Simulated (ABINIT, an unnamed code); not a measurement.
# Quasiparticle gap of NaH (Fm-3m) in ABINIT, part 2 of 2

Wanted: ground state, empty states, screening and self-energy for NaH (Fm-3m).

ABINIT 10.8.3.22 (patched build); PBE and many-body steps on it, plane waves. Known limits of the many-body steps: not at the basis limit; coarse k mesh.

So far. Step 2 (Ground state): The gap is indirect, with the least direct gap 0.88 eV higher. Step 3 (Bands along the symmetry lines): The gap is 3.829 eV, as in the run before at this level.

### 4. Empty states on the mesh, 4×4×4 mesh, 33 bands

Level of this step: DFT, PBE, plane waves, norm-conserving pseudopotentials (ABINIT).

The sums over transitions need many empty states on a uniform mesh; this step solves for them.

run.abi

```
acell 3*1.0 Angstrom
rprim 
  -0.000000000000 2.386421665200 2.386421665200
  2.386421665200 -0.000000000000 2.386421665200
  2.386421665200 2.386421665200 -0.000000000000
ntypat 2
znucl 11 1
natom 2
typat 1 2
xred 
  0.000000000000 0.000000000000 0.000000000000
  0.500000000000 0.500000000000 0.500000000000
pp_dirpath "pseudos"
pseudos "Na.upf, H.upf"
ecut 38
ngkpt 4 4 4
nshiftk 1
shiftk 0 0 0
kptopt 1
chksymbreak 0
iscf -2
irdden 1
istwfk *1
nband 33
nbdbuf 4
tolwfr 1e-09
nstep 60
prtvol 0
indata_prefix "in"
outdata_prefix "out"
tmpdata_prefix "tmp"
```

Command:

```bash
$ abinit run.abi > log
```

Numbers of over 12 decimals in the logs are rounded to 6 here.

Log:

```text
.Version 10.8.3.22 of ABINIT. v10.8.2 released Aug 2026.

 Symmetries : space group Fm -3 m (#225); Bravais cF (face-center cubic)
[... echo of the input left out ...]
== DATASET  1 ==================================================================
-   mpi_nproc: 1, omp_nthreads: -1 (-1 if OMP is not activated)

--- !DatasetInfo
iteration_state: {dtset: 1, }
dimensions: {natom: 2, nkpt: 8, mband: 33, nsppol: 1, nspinor: 1, nspden: 1, mpw: 2085, }
cutoff_energies: {ecut:  38.0, pawecutdg:  -1.0, }
electrons: {nelect:   1.00000000E+01, charge:   0.00000000E+00, occopt:   1.00000000E+00, tsmear:   1.00000000E-02, }

 Real(R)+Recip(G) space primitive vectors, cartesian coordinates (Bohr,Bohr^-1):
 R(1)=  0.0000000  4.5096834  4.5096834  G(1)= -0.1108725  0.1108725  0.1108725
 R(2)=  4.5096834  0.0000000  4.5096834  G(2)=  0.1108725 -0.1108725  0.1108725
 R(3)=  4.5096834  4.5096834  0.0000000  G(3)=  0.1108725  0.1108725 -0.1108725
 Unit cell volume ucvol=  1.8342906E+02 bohr^3
 Angles (23,13,12)=  6.00000000E+01  6.00000000E+01  6.00000000E+01 degrees

 getcut: wavevector=  0.0000  0.0000  0.0000  ngfft=  36  36  36
         ecut(hartree)=     38.000   => boxcut(ratio)=   2.03416

--- Pseudopotential description ------------------------------------------------
- Na Generated using ONCVPSP code by D. R. Hamann
- 11.00000   9.00000  171031                  znucl, zion, pspdat
12 -101130 1 -1 1992                          pspcod,pspxc,lmax,lloc,mmax
     nproj     2     2
  pspatm : epsatm=    9.36084378
         --- l  ekb(1:nproj) -->
             0    2.667291   -0.676599
             1   -6.743718   -2.407365
 pspatm: atomic psp has been read  and splines computed

- H Generated using ONCVPSP code by D. R. Hamann
-  1.00000   1.00000  171031                  znucl, zion, pspdat
12 -101130 1 -1 1166                          pspcod,pspxc,lmax,lloc,mmax
     nproj     2     1
  pspatm : epsatm=    0.36186929
         --- l  ekb(1:nproj) -->
             0   -1.701123   -0.534484
             1   -0.503321
 pspatm: atomic psp has been read  and splines computed

--------------------------------------------------------------------------------

================================================================================
 prteigrs : about to open file out_EIG
 Non-SCF case, kpt    1 (  0.00000  0.00000  0.00000), residuals and eigenvalues=
  9.49E-11  1.07E-10  2.10E-10  6.31E-10  2.91E-11  3.21E-10  5.32E-11  1.26E-10
  3.33E-10  4.92E-11  2.89E-10  7.79E-10  1.11E-10  2.94E-10  7.13E-10  7.11E-11
  2.85E-10  7.72E-10  3.31E-10  1.03E-10  2.23E-10  9.42E-10  1.01E-10  6.89E-10
[...]
3.53E-06
 -1.8628E+00 -8.2977E-01 -8.2977E-01 -8.2977E-01 -1.5514E-01  3.7653E-01
  5.6757E-01  5.6757E-01  5.6757E-01  5.9999E-01  5.9999E-01  5.9999E-01
  6.3341E-01  7.6428E-01  7.6428E-01  8.8343E-01  8.8343E-01  8.8343E-01
  1.2089E+00  1.6376E+00  1.6376E+00  1.6376E+00  1.7229E+00  1.7229E+00
  1.7541E+00  1.7541E+00  1.7541E+00  1.7586E+00  1.8276E+00  1.8276E+00
[...]
prteigrs : prtvol=0 or 1, do not print more k-points.

--- !ResultsGS
iteration_state: {dtset: 1, }
comment   : Summary of ground state results
lattice_vectors:
- [ -0.0000000,   4.5096834,   4.5096834, ]
- [  4.5096834,  -0.0000000,   4.5096834, ]
- [  4.5096834,   4.5096834,  -0.0000000, ]
lattice_lengths: [   6.37766,    6.37766,    6.37766, ]
lattice_angles: [ 60.000,  60.000,  60.000, ] # degrees, (23, 13, 12)
lattice_volume:   1.8342906E+02
convergence: {deltae:  0.000E+00, res2:  0.000E+00, residm:  9.775E-10, diffor:  0.000E+00, }
etotal    :  -4.63113239E+01
entropy   :   0.00000000E+00
fermie    :  -1.85221226E-02
cartesian_stress_tensor: null
pressure_GPa: null
xred      :
- [  0.0000E+00,   0.0000E+00,   0.0000E+00, Na]
- [  5.0000E-01,   5.0000E-01,   5.0000E-01,  H]
cartesian_forces: null
force_length_stats: {min: null, max: null, mean: null, }

 Integrated electronic density in atomic spheres:
 ------------------------------------------------
 Atom  Sphere_radius  Integrated_density
[...]
================================================================================

 ----iterations are completed or convergence reached----

 Mean square residual over all n,k,spin=   30.498E-11; max=  97.746E-11
 reduced coordinates (array xred) for    2 atoms
       0.000000000000      0.000000000000      0.000000000000
       0.500000000000      0.500000000000      0.500000000000

 cartesian coordinates (angstrom) at end:
    1      0.000000     0.000000     0.000000
    2      2.386422     2.386422     2.386422
 length scales=  1.889726125908  1.889726125908  1.889726125908 bohr
              =  1.000000000000  1.000000000000  1.000000000000 angstroms
 prteigrs : about to open file out_EIG
 Eigenvalues (hartree) for nkpt=   8  k points:
 kpt#   1, nband= 33, wtk=  0.01563, kpt=  0.0000  0.0000  0.0000 (reduced coord)
[...]
0.88343    0.88343    1.20892    1.63758    1.63758    1.63758    1.72294    1.72294
   1.75410    1.75410    1.75410    1.75862    1.82764    1.82764    1.82764    2.20509
   2.20510
 prteigrs : prtvol=0 or 1, do not print more k-points.

== END DATASET(S) ==============================================================
================================================================================

 -outvars: echo values of variables after computation  --------
            nband          33
             nkpt           8
          spgroup         225
 [... the other variables as echoed above ...]

 Calculation completed.
```

Numbers from this step:

```
gap                                                           : 3.829 eV
k of the valence top                                          : -0.25, 0.5, 0.25
k of the conduction bottom                                    : 0.5, 0, 0
least direct gap                                              : 4.708 eV
k points computed                                             : 8
lowest point of the top converged band, above the valence top : 45.75 eV
```

On this mesh the gap is 3.829 eV.

### 5. Screening, 4×4×4 mesh, 29 bands, screening to 119.7 eV

The RPA dielectric matrix is built and inverted for each q.

This step: RPA screening on PBE, plane waves, norm-conserving pseudopotentials.

Changes to run.abi since step 4:

```diff
@@ -20,10 +20,11 @@
 chksymbreak 0
-iscf -2
-irdden 1
 istwfk *1
-nband 33
-nbdbuf 4
-tolwfr 1e-09
-nstep 60
-prtvol 0
+occopt 1
+irdwfk 1
+optdriver 3
+nband 29
+ecuteps 4.4
+inclvkb 2
+awtr 1
+symchi 1
 indata_prefix "in"
```

Command:

```bash
$ abinit run.abi > log
```

Log:

```text
.Version 10.8.3.22 of ABINIT. v10.8.2 released Aug 2026.

 Symmetries : space group Fm -3 m (#225); Bravais cF (face-center cubic)
[... echo of the input left out ...]
== DATASET  1 ==================================================================
-   mpi_nproc: 1, omp_nthreads: -1 (-1 if OMP is not activated)

--- !DatasetInfo
iteration_state: {dtset: 1, }
dimensions: {natom: 2, nkpt: 8, mband: 29, nsppol: 1, nspinor: 1, nspden: 1, mpw: 2085, }
cutoff_energies: {ecut:  38.0, pawecutdg:  -1.0, }
electrons: {nelect:   1.00000000E+01, charge:   0.00000000E+00, occopt:   1.00000000E+00, tsmear:   1.00000000E-02, }

 SCREENING: Calculation of the susceptibility and dielectric matrices

 Based on a program developped by R.W. Godby, V. Olevano, G. Onida, and L. Reining.
 Incorporated in ABINIT by V. Olevano, G.-M. Rignanese, and M. Torrent.
.Using double precision arithmetic ; gwpc =  8

[... cell and pseudopotentials left out ...]
--------------------------------------------------------------------------------

 ==== K-mesh for the wavefunctions ====
 Number of points in the irreducible wedge :     8
[... list of points left out ...]
 Together with 48 symmetry operations and time-reversal symmetry
 yields    64 points in the full Brillouin Zone.

 ==== Q-mesh for the screening function ====
 Number of points in the irreducible wedge :     8
[... list of points left out ...]
 Together with 48 symmetry operations and time-reversal symmetry
 yields    64 points in the full Brillouin Zone.

 setmesh: FFT mesh size selected  =    24x   24x   24
          total number of points  =        13824

 vcoul_init : cutoff-mode = AUXILIARY_FUNCTION
 q-points for optical limit:   1
     1)      0.000010    0.000020    0.000030

- screening: taking advantage of time-reversal symmetry
- Maximum band index for partially occupied states nbvw = 5
- Remaining bands to be divided among processors   nbcw = 24
- Number of bands treated by each node ~24

 Number of electrons calculated from density =   10.0000; Expected =   10.0000
 average of density, n =  0.054517
 r_s =    1.6360
 omega_plasma =   22.5228 [eV]

 calculating chi0 at frequencies [eV] :
  1    0.000000E+00    0.000000E+00
  2    0.000000E+00    2.252276E+01

--------------------------------------------------------------------------------
  q-point number  1        q = ( 0.000000, 0.000000, 0.000000) [r.l.u.]
--------------------------------------------------------------------------------
[... chi0 elements left out ...]
 For q-point:  0.000010 0.000020 0.000030
  dielectric constant =   2.8769
  dielectric constant without local fields =   3.1850

  Average fulfillment of the sum rule on Im[epsilon] for q-point    1 :     34.06  [%]
[... wings left out ...]
  q-point number  2        q = ( 0.250000, 0.000000, 0.000000) [r.l.u.]
--------------------------------------------------------------------------------
[... chi0 elements left out ...]
  Average fulfillment of the sum rule on Im[epsilon] for q-point    2 :     46.55  [%]

 [... 6 further q-points ...]
```

Numbers from this step:

```yaml
eps_infinity_with_local_fields_on_this_mesh_along_the_program_s_q_direction: 2.877
the_same_without_local_fields: 3.185
plasma_frequency: 22.52 eV
plane_waves_in_the_screening_matrix: 65
```

Local fields lower ε∞ by 10 %. On a Γ-centred mesh this coarse the value itself is usually too large, while a short band sum pulls it down.

### 6. Self-energy, 4×4×4 mesh, 29 bands, screening to 119.7 eV

The self-energy is evaluated for the states that the input lists, and the levels follow from it, in one-shot runs by the linearised quasiparticle equation.

This step: G0W0 on PBE, plane waves, norm-conserving pseudopotentials.

Changes to run.abi since step 5:

```diff
@@ -23,8 +23,19 @@
 irdwfk 1
-optdriver 3
+optdriver 4
 nband 29
+gwcalctyp 0
+ecutsigx 38
+symsigma 1
+nkptgw 3
+kptgw 
+  -0.2500000000 0.5000000000 0.2500000000
+  0.5000000000 0.0000000000 0.0000000000
+  0.0000000000 0.0000000000 0.0000000000
+bdgw 
+  4 7
+  3 7
+  2 9
 ecuteps 4.4
-inclvkb 2
-awtr 1
-symchi 1
+irdscr 1
+ppmodel 1
 indata_prefix "in"
```

Command:

```bash
$ abinit run.abi > log
```

Log:

```text
.Version 10.8.3.22 of ABINIT. v10.8.2 released Aug 2026.

 Symmetries : space group Fm -3 m (#225); Bravais cF (face-center cubic)
[... echo of the input left out ...]
== DATASET  1 ==================================================================
-   mpi_nproc: 1, omp_nthreads: -1 (-1 if OMP is not activated)

--- !DatasetInfo
iteration_state: {dtset: 1, }
dimensions: {natom: 2, nkpt: 8, mband: 29, nsppol: 1, nspinor: 1, nspden: 1, mpw: 2085, }
cutoff_energies: {ecut:  38.0, pawecutdg:  -1.0, }
electrons: {nelect:   1.00000000E+01, charge:   0.00000000E+00, occopt:   1.00000000E+00, tsmear:   1.00000000E-02, }

 SIGMA: Calculation of the GW corrections

 Based on a program developped by R.W. Godby, V. Olevano, G. Onida, and L. Reining.
 Incorporated in ABINIT by V. Olevano, G.-M. Rignanese, and M. Torrent.
.Using double precision arithmetic ; gwpc =  8

[... cell and pseudopotentials left out ...]
--------------------------------------------------------------------------------

 ==== K-mesh for the wavefunctions ====
 Number of points in the irreducible wedge :     8
[... list of points left out ...]
 Together with 48 symmetry operations and time-reversal symmetry
 yields    64 points in the full Brillouin Zone.

 ==== Q-mesh for screening function ====
 Number of points in the irreducible wedge :     8
[... list of points left out ...]
 Together with 48 symmetry operations and time-reversal symmetry
 yields    64 points in the full Brillouin Zone.

 vcoul_init : cutoff-mode = AUXILIARY_FUNCTION
 q-points for optical limit:   1
     1)      0.000010    0.000020    0.000030
 setmesh: FFT mesh size selected  =    36x   36x   36
          total number of points  =        46656

 Number of electrons calculated from density =   10.0000; Expected =   10.0000
 average of density, n =  0.054517
 r_s =    1.6360
 omega_plasma =   22.5228 [eV]

 === KS Band Gaps ===
  >>>> For spin  1
   Minimum direct gap =   4.7080 [eV], located at k-point      :   0.5000  0.0000  0.0000
   Fundamental gap    =   3.8291 [eV], Top of valence bands at :  -0.2500  0.5000  0.2500
                                       Bottom of conduction at :   0.5000  0.0000  0.0000
 SIGMA fundamental parameters:
 PLASMON POLE MODEL  1
 number of plane-waves for SigmaX                 2085
 number of plane-waves for SigmaC and W             65
 number of plane-waves for wavefunctions          2085
 number of bands                                    29
 number of independent spin polarizations            1
 number of spinorial components                      1
 number of k-points in IBZ                           8
 number of q-points in IBZ                           8
 number of symmetry operations                      48
 number of k-points in BZ                           64
 number of q-points in BZ                           64
 number of frequencies for dSigma/dE                 9
 frequency step for dSigma/dE [eV]                0.25
 number of omega for Sigma on real axis              0
 max omega for Sigma on real axis  [eV]           0.00
 zcut for avoiding poles [eV]                     0.10

 EPSILON^-1 parameters (SCR file):
 dimension of the eps^-1 matrix on file             65
 dimension of the eps^-1 matrix used                65
 number of plane-waves for wavefunctions          2085
 number of bands                                    29
 number of q-points in IBZ                           8
 number of frequencies                               2
 number of real frequencies                          1
 number of imag frequencies                          1

 matrix elements of self-energy operator (all in [eV])

 Perturbative Calculation

--- !SelfEnergy_ee
iteration_state: {dtset: 1, }
kpoint     : [  -0.250,    0.500,    0.250, ]
spin       : 1
KS_gap     :    6.132
QP_gap     :    8.353
Delta_QP_KS:    2.221
data: !SigmaeeData |
     Band     E0 <VxcDFT>   SigX SigC(E0)      Z dSigC/dE  Sig(E)    E-E0       E
        4 -22.617 -29.035 -40.946   5.305   0.799  -0.251 -34.314  -5.279 -27.896
        5  -0.504 -10.693 -14.267   1.848   0.772  -0.296 -12.025  -1.331  -1.835
        6   5.628  -7.523  -3.223  -3.215   0.819  -0.220  -6.633   0.889   6.518
        7   5.628  -7.523  -3.223  -3.215   0.819  -0.220  -6.633   0.889   6.518

--- !SelfEnergy_ee
iteration_state: {dtset: 1, }
kpoint     : [   0.500,    0.000,    0.000, ]
spin       : 1
KS_gap     :    4.708
QP_gap     :    6.937
Delta_QP_KS:    2.229
data: !SigmaeeData |
     Band     E0 <VxcDFT>   SigX SigC(E0)      Z dSigC/dE  Sig(E)    E-E0       E
        3 -22.592 -29.105 -41.016   5.310   0.807  -0.239 -34.433  -5.328 -27.920
        4 -22.592 -29.105 -41.016   5.310   0.807  -0.239 -34.433  -5.328 -27.920
        5  -1.383 -10.422 -14.338   2.046   0.766  -0.305 -11.855  -1.434  -2.817
        6   3.325  -7.310  -3.428  -2.924   0.830  -0.206  -6.515   0.795   4.120
        7  10.536  -8.696  -3.348  -4.103   0.770  -0.298  -7.737   0.959  11.495

--- !SelfEnergy_ee
iteration_state: {dtset: 1, }
kpoint     : [   0.000,    0.000,    0.000, ]
spin       : 1
KS_gap     :   14.468
QP_gap     :   17.439
Delta_QP_KS:    2.971
data: !SigmaeeData |
     Band     E0 <VxcDFT>   SigX SigC(E0)      Z dSigC/dE  Sig(E)    E-E0       E
        2 -22.579 -29.135 -41.051   5.340   0.825  -0.212 -34.560  -5.425 -28.004
        3 -22.579 -29.135 -41.051   5.340   0.825  -0.212 -34.560  -5.425 -28.004
        4 -22.579 -29.135 -41.051   5.340   0.825  -0.212 -34.560  -5.425 -28.004
        5  -4.222  -8.941 -13.920   2.730   0.731  -0.369 -10.584  -1.644  -5.865
        6  10.246 -10.810  -5.034  -4.009   0.751  -0.332  -9.483   1.328  11.574
        7  15.444  -6.474  -1.257  -4.512   0.729  -0.373  -5.961   0.513  15.957
        8  15.444  -6.474  -1.257  -4.512   0.729  -0.373  -5.961   0.513  15.957
        9  15.444  -6.474  -1.257  -4.512   0.729  -0.373  -5.961   0.513  15.957

== END DATASET(S) ==============================================================
================================================================================

 -outvars: echo values of variables after computation  --------
           etotal      0.0000000000E+00
            nband          29
             nkpt           8
          spgroup         225
 [... the other variables as echoed above ...]

 Calculation completed.
```

Numbers from this step:

| Item | Value |
| --- | --- |
| G0W0 gap on the points computed | 5.955 eV |
| starting gap on the mesh | 3.829 eV |
| k of the valence top | -0.25, 0.5, 0.25 |
| k of the conduction bottom | 0.5, 0, 0 |
| Z at the valence top | 0.772 |
| Z at the conduction bottom | 0.83 |
| least direct G0W0 gap on the computed points | 6.937 eV |

The gap on the mesh goes from 3.83 eV to 5.96 eV, a correction of +2.13 eV.

Limits: finite bands, cutoff and mesh; coarse k mesh. v1 is the top filled band, c1 the lowest empty one. The levels before and after the correction (eV, zero at the valence-band top of each column):

```tsv
	conduction bottom	valence top
Kohn-Sham	3.83	0.00
G0W0	5.96	0.00
```

```tsv
	level	energy (eV)
Kohn-Sham	(-0.25 0.5 0.25) v2	-22.113
Kohn-Sham	(-0.25 0.5 0.25) v1	0.000
Kohn-Sham	(-0.25 0.5 0.25) c1-c2	6.132
Kohn-Sham	(0.5 0 0) v3-v2	-22.087
Kohn-Sham	(0.5 0 0) v1	-0.879
Kohn-Sham	(0.5 0 0) c1	3.829
Kohn-Sham	(0.5 0 0) c2	11.040
G0W0	(-0.25 0.5 0.25) v2	-26.061
G0W0	(-0.25 0.5 0.25) v1	0.000
G0W0	(-0.25 0.5 0.25) c1-c2	8.353
G0W0	(0.5 0 0) v3-v2	-26.085
G0W0	(0.5 0 0) v1	-0.982
G0W0	(0.5 0 0) c1	5.955
G0W0	(0.5 0 0) c2	13.330
```

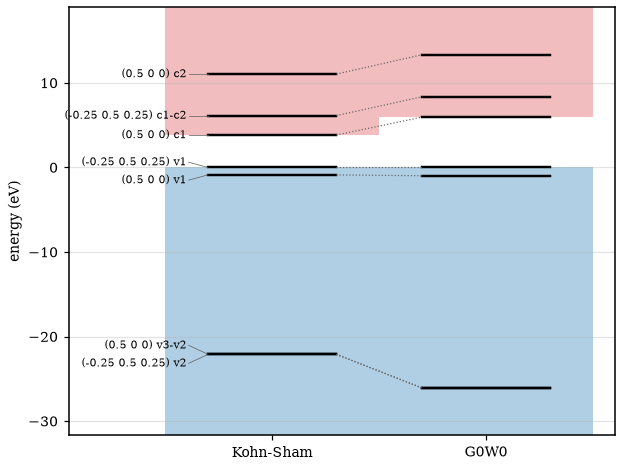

Levels before and after the correction. Shaded: valence and conduction bands.

### 8. Outcome

* PBE gap: 3.83 eV, indirect
* G0W0 gap on the mesh: 5.96 eV
* GW settings: 4×4×4 mesh, 29 bands, screening to 119.7 eV, Godby-Needs plasmon pole
* known limits: not at the basis limit; coarse k mesh

In words: G0W0 moves the gap on the mesh from 3.83 eV to 5.96 eV (+2.13 eV), with Z of 0.77 and 0.83 at the edges. Local fields lower the RPA ε∞ on this mesh from 3.19 to 2.88; a Γ-centred mesh this coarse tends to raise both, most where the direct gap is narrow, while a short band sum lowers them. Only 3 of the mesh's irreducible points were corrected, so a valley elsewhere could overtake. Bands and cutoff are finite, so the gap is not at the basis limit. The miss can reach some tenths of an eV and take either sign; the mesh is an error of its own. In the G0W0 run levels were corrected at 3 k points alone, so a gap called «on the mesh» is the least over those, and an edge elsewhere would be missed. The 4×4×4 mesh is coarse for this cell, which bears on the long-range parts of exchange and screening.

[Paths, hosts, dates, memory and timing lines, banners, echoed tables and standing remarks are left out of the program output.]

[Logs are printed without paths, hosts, clocks, repeated set-up lines and the standing remarks that a program may print on its own settings, such as how far it seeks lower states.]

[Runs of the session that timed out or met a known fault of the program may be left out.]

[Hosts, paths, dates, database ids (printed as entryN), source tags and the programs' standing remarks are cut or masked in the printed files.]

[G0W0 gaps are taken among the corrected bands and points alone; a level outside them can change the order at an edge.]

[Where the unnamed code stands beside ABINIT at settings called matched, ABINIT's density can come from a denser mesh and the files from another edition; pairs whose starting gaps differed by over 0.03 eV were left out, so agreement reads better than it is.]
